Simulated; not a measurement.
# Run report: Al$_{3}$Cu, single-point calculation

The run: single-point calculation of Al$_{3}$Cu (4 atoms in the cell). Method and program: DFT, r2SCAN, plane waves, PAW, no spin polarisation.

The structure derives from a Materials Project entry. Figures and captions count atoms from 1; the log counts them from 0 in places.

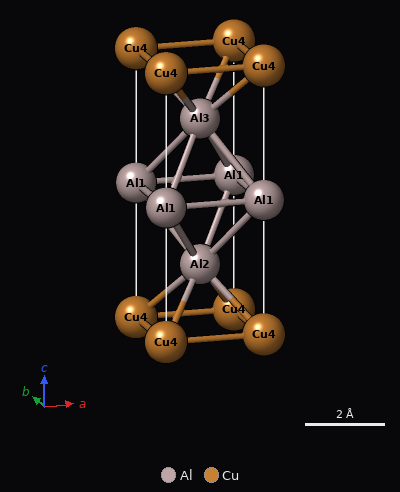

Fig. 1: The structure as given in the input (ball-and-stick view of the cell of the calculation, seen slightly off an axis; atoms are numbered from 1 in the order of the input).

Input file:
```yaml
crystal:
  lattice:
    - [2.6114552183, 0.0, 0.0]
    - [0.0, 2.6114552183, 0.0]
    - [0.0, 0.0, 7.0966706009]
  atoms:
    - { symbol: Al, position: [0.0, 0.0, 0.5] }
    - { symbol: Al, position: [0.5, 0.5, 0.2290321819] }
    - { symbol: Al, position: [0.5, 0.5, 0.7709678181] }
    - { symbol: Cu, position: [0.0, 0.0, 0.0] }
basis:
  ecutwfc: 500
kpoints:
  mp_grid: { grid: [16, 16, 6] }
hamiltonian:
  xc: r2scan
scf:
  occupations: { method: gaussian, width: 0.1 }
  mixing: { algorithm: anderson, beta: 0.7 }
  lower_state_search: light
  initial_density: { chi_scale: 0.0 }
output:
  forces: true
  eigenvalues: true
  stress: true
```

Run on 1 thread of Arm Neoverse V2, 24 GiB of memory available, shared host.

Launch command:
```bash
dft run input.yaml --threads 1 --pin off --max-ram 2560MiB --backend cpu --events-out ev --progress --plain --runs-dir out
```

Log:
```
Engine: dft, aarch64-unknown-linux-gnu
Pseudopotentials: kind: paw
Pseudopotential: Al, paw, valence charge 3, recommended cutoff 500 eV (meta_gga), Al.paw
Pseudopotential: Cu, paw, valence charge 19, recommended cutoff 500 eV (meta_gga), Cu.paw
Functional definition: r2SCAN
  parameter k0 = 0.174
  parameter k1 = 0.065
  parameter a1 = 4.9479
  exchange = r2scan_x(k0 = k0, k1 = k1, a1 = a1)
  correlation = r2scan_c
Crystal: 4 atoms, lattice volume = 48.397 Å³
Basis set: ecut = 500 eV, 1237 PW (Γ), exchange–correlation on 80×80×216 points (64 copies of the dense FFT grid, shifted against one another)
Bands: 18, of which v1, the nominal top of the filled ones, is band 14 counted from 1 (13 counted from 0)
Symmetry: 16 space group operations
Space group: P4/mmm (ITA 123), of the structure as read, at distance tolerance 3.6e-5 Å
k-points: 180 of 1536
Non-local potential: Al, projectors of the file, l = 0: 2, l = 1: 2, l = 2: 1
Non-local potential: Cu, projectors of the file, l = 0: 3, l = 1: 2, l = 2: 3, l = 3: 1
PAW form: soft (Blöchl's): semilocal exchange-correlation on the pseudo side does not see the compensation charge
PAW frozen core: Al, regenerated for the run's functional (the file was generated under x = pbe(κ = 0.804, μ = 0.2195149727645171), c = pbe(β = 0.06672455060314922))
PAW frozen core: Cu, regenerated for the run's functional (the file was generated under x = pbe(κ = 0.804, μ = 0.2195149727645171), c = pbe(β = 0.06672455060314922))
PAW one-centre angular grid: Al, 302 points (default); XC on 160 Gauss nodes
PAW one-centre angular grid: Cu, 590 points (default); XC on 160 Gauss nodes
Initial density: superposition of atomic densities (chi_scale 0, normalization cell)
Initial wavefunctions: pseudopotential atomic-orbital guess
Functional: x = r2scan, c = r2scan; τ floored in thin density (d = 2e-4 eV/Å³)
SCF iter   1: F=—  HF=-8254.842418 eV  |F-HF|=—  |Δ(HF+E_count)|=         —  Δρ=2.85e-1  dr2=3.71e1  dr2_τ=1.28e-1  ethr=3.10e-3  ⟨swp⟩=6.4  Hψ=39921  notcnv=0  defer=41
automatic band count: the SCF goes on with 22 bands, as 18 were too few: the levels above may hold too much charge
preconditioner: auto → none  [metal: Δε(μ)=0.013 eV  Ē_g=10.142 eV  σ=0.100 eV  W_gap=0.07  n_scr=8 (ndim 8)  ℏωp=23.9 eV  f_vac=0.000  D(μ)=1.53/eV (n_scr^D=4)  sad-step TF]
SCF iter   2: F=—  HF=-8264.424489 eV  |F-HF|=—  |Δ(HF+E_count)|=    9.58e0  Δρ=3.37e-1  dr2=3.08e1  dr2_τ=2.44e-1  ethr=3.10e-3  ⟨swp⟩=4.0  Hψ=15084  notcnv=0  defer=400  κ⁻¹=1.0e0(r=1)
SCF iter   3: F=—  HF=-8252.940906 eV  |F-HF|=—  |Δ(HF+E_count)|=    1.15e1  Δρ=3.67e-2  dr2=4.18e0  dr2_τ=4.34e-2  ethr=3.10e-3  ⟨swp⟩=4.1  Hψ=13586  notcnv=0  defer=396  κ⁻¹=2.1e-1(r=2)
SCF iter   4: F=—  HF=-8252.011756 eV  |F-HF|=—  |Δ(HF+E_count)|=   9.29e-1  Δρ=1.78e-2  dr2=1.57e-1  dr2_τ=5.17e-3  ethr=3.10e-3  ⟨swp⟩=2.7  Hψ=8111  notcnv=0  defer=418  κ⁻¹=1.2e-2(r=3)
SCF iter   5: F=—  HF=-8252.114432 eV  |F-HF|=—  |Δ(HF+E_count)|=   1.03e-1  Δρ=3.99e-2  dr2=5.88e-1  dr2_τ=1.43e-3  ethr=5.61e-4  ⟨swp⟩=2.1  Hψ=8578  notcnv=0  defer=404  κ⁻¹=6.5e-4(r=4)
SCF iter   6: F=—  HF=-8252.050720 eV  |F-HF|=—  |Δ(HF+E_count)|=   6.37e-2  Δρ=1.28e-2  dr2=5.17e-2  dr2_τ=4.68e-4  ethr=5.61e-4  ⟨swp⟩=2.0  Hψ=6067  notcnv=0  defer=404  κ⁻¹=5.2e-5(r=5)
SCF iter   7: F=—  HF=-8252.039961 eV  |F-HF|=—  |Δ(HF+E_count)|=   1.08e-2  Δρ=4.25e-3  dr2=6.84e-3  dr2_τ=1.18e-5  ethr=1.85e-4  ⟨swp⟩=2.0  Hψ=7441  notcnv=0  defer=403  κ⁻¹=2.3e-6(r=6)
SCF iter   8: F=—  HF=-8252.040001 eV  |F-HF|=—  |Δ(HF+E_count)|=   3.97e-5  Δρ=1.81e-3  dr2=1.23e-3  dr2_τ=3.71e-6  ethr=2.44e-5  ⟨swp⟩=1.0  Hψ=3727  notcnv=0  defer=403  κ⁻¹=9.0e-8(r=7)
SCF iter   9: F=—  HF=-8252.039856 eV  |F-HF|=—  |Δ(HF+E_count)|=   1.45e-4  Δρ=4.07e-5  dr2=1.34e-6  dr2_τ=7.49e-9  ethr=4.40e-6  ⟨swp⟩=2.3  Hψ=4610  notcnv=0  defer=403  κ⁻¹=7.7e-9(r=7)
SCF iter  10: F=—  HF=-8252.039847 eV  |F-HF|=—  |Δ(HF+E_count)|=   8.79e-6  Δρ=3.74e-6  dr2=2.24e-8  dr2_τ=1.98e-10  ethr=3.57e-10  ⟨swp⟩=8.9  Hψ=21383  notcnv=0  κ⁻¹=2.3e-9(r=7)
SCF iter  11: F=-8252.039847 eV  HF=-8252.039847 eV  |F-HF|=1.48e-8  |Δ(HF+E_count)|=   2.66e-9  Δρ=6.84e-6  dr2=1.75e-8  dr2_τ=4.43e-11  ethr=7.98e-11  ⟨swp⟩=2.0  Hψ=11190  notcnv=0
SCF 1 converged in 11 iterations: F = -8252.039847 eV  dr2 = 1.75e-8
  greatest PAW one-centre occupation: 1.000 electrons in one spin orbital (limit 2), on the Cu atom at site 3 (counted from 0), in its partial waves of l = 0
```

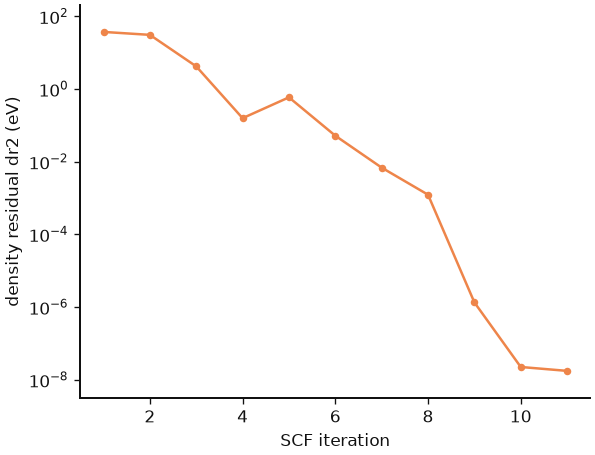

Fig. 2: Convergence of the self-consistent field: density residual dr2 against the SCF iteration. The residual comes down, with one marked jump up, by a factor of about 4, at step 5.

```
SCF converged after 11 iterations
Stability not checked: this state was not tested for a lower state beside it, because the mixer in use, unlike msr1, does not test its closes by its own steps (another_mixer; see scf.mixing.algorithm and scf.lower_state_search)
Free energy (F): -8252.039847 eV
Harris-Foulkes:  -8252.039847 eV  (|F-HF|=1.48e-8)
Internal energy: -8252.031596 eV  (E = F + TS)
E sigma→0 (E₀):  -8252.035722 eV
Entropy (-TS):   -0.008251 eV (-2.063 meV/atom)
Fermi energy:    12.963355 eV
--- Per-component energies (eV) ---
  E_band       = -420.087496
  E_kinetic    = 383.684114
  E_local      = -7307.566652  (includes V_loc(G=0)·N_el)
  E_nonlocal   = 420.675574
  E_hartree    = 3395.759520
  E_xc         = -201.567165
  E_vxc        = -229.328637  (∫ρ·V_xc dr)
  E_paw        = -3093.472650  (= ΣΔE_a)
  E_vpaw       = -492.590084  (= ΣTr[D̂ρ^β])
  E_aug_tail   = 0.000138  (compensation charges beyond the density's cutoff)
  E_vtau       = 13.534401  (kinetic-family band-sum trace: ∫τ·v_τ [+ j·A + Jᵃ·Aᵃ] dr)
  E_ewald      = -1849.063044
  E_core_change = -0.481432  (= ΣΔE_core)
  E_smearing   = -0.008251  (= −TS)
  E_closure    = -0.000000  (closes the sum)
  Σ components = -8252.039847   (vs F -8252.039847, Δ=0.00e0)
--- Forces (eV/Å), atoms counted from 1 ---
  atom   1  Al    -0.00000000     0.00000000     0.00000000
  atom   2  Al     0.00000000     0.00000000    -0.00149533
  atom   3  Al     0.00000000     0.00000000     0.00149533
  atom   4  Cu     0.00000000     0.00000000     0.00000000
  max |Σ_I F_I| component: 3.08e-32 eV/Å
--- Stress (GPa, compression-positive) ---
       30.030468       0.000000       0.000000
        0.000000      30.030468       0.000000
        0.000000       0.000000      30.050836
  P = ⅓ Tr σ = 30.0373 GPa (300.373 kbar)
--- Band table (eV; the first three rows and the last of 180) ---
  k-point 0: bands = ["-105.1974", "-61.0580", "-60.9539", "-60.9539", "-0.4248", "2.4922", "2.8302", "7.3814", "7.5127", "8.6572", "8.6572", "9.1689", "10.7540", "13.8427", "19.6408", "21.1240", "21.1240", "21.5394", "23.8975", "23.8975", "23.9956", "23.9956"]
  k-point 1: bands = ["-105.1974", "-61.0580", "-60.9539", "-60.9539", "-0.3386", "1.7320", "3.7241", "7.3814", "7.4364", "8.6572", "8.6572", "9.1689", "10.0545", "14.7535", "19.6275", "21.2029", "21.2029", "21.5451", "23.1140", "23.1140", "23.2684", "24.5889"]
  k-point 2: bands = ["-105.1974", "-61.0580", "-60.9539", "-60.9539", "-0.0836", "0.9811", "4.8477", "7.0865", "7.3815", "8.6571", "8.6571", "9.0770", "9.1689", "16.4798", "19.6017", "21.1221", "21.4345", "21.4345", "21.5558", "22.4271", "22.4271", "24.7246"]
  k-point 179: bands = ["-105.1905", "-61.0495", "-60.9961", "-60.9961", "6.3717", "7.2240", "7.2240", "8.2363", "9.6632", "10.6869", "10.6869", "10.7387", "10.7387", "12.0723", "12.1993", "13.4687", "15.9881", "16.3074", "16.3074", "17.6111", "17.6111", "18.9994"]
```

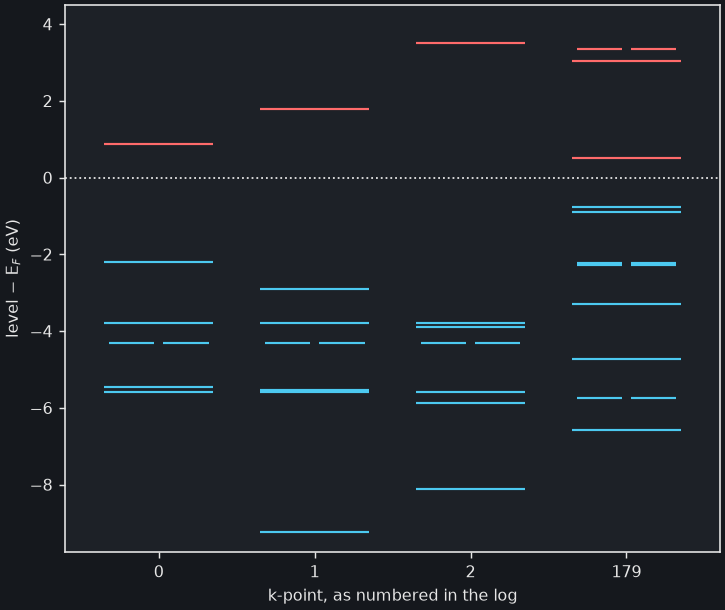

Fig. 3: Kohn–Sham levels near the Fermi level (dotted) at the few k-points that the log prints; levels within 0.02 eV of each other stand side by side. The system is metallic on the full mesh.

Summary:

```csv
quantity,value
outcome,converged
space group (tolerance 0.01 Å),P4/mmm (123)
electrons treated,28
free energy,−8252.0398 eV
Fermi energy,12.963 eV
gap on the k-point mesh,none (metallic)
pressure,30.04 GPa
largest force (length of the vector),0.001 eV/Å
wall time,31 s
peak memory,0.53 GiB
```

Settings chosen away from the usual ones: scf.mixing.algorithm set to anderson; scf.mixing.beta set to 0.7; scf.lower_state_search set to light; scf.initial_density.chi_scale set to 0.0. The cell is under a pressure of 30 GPa at this level, so it is not at its equilibrium volume.
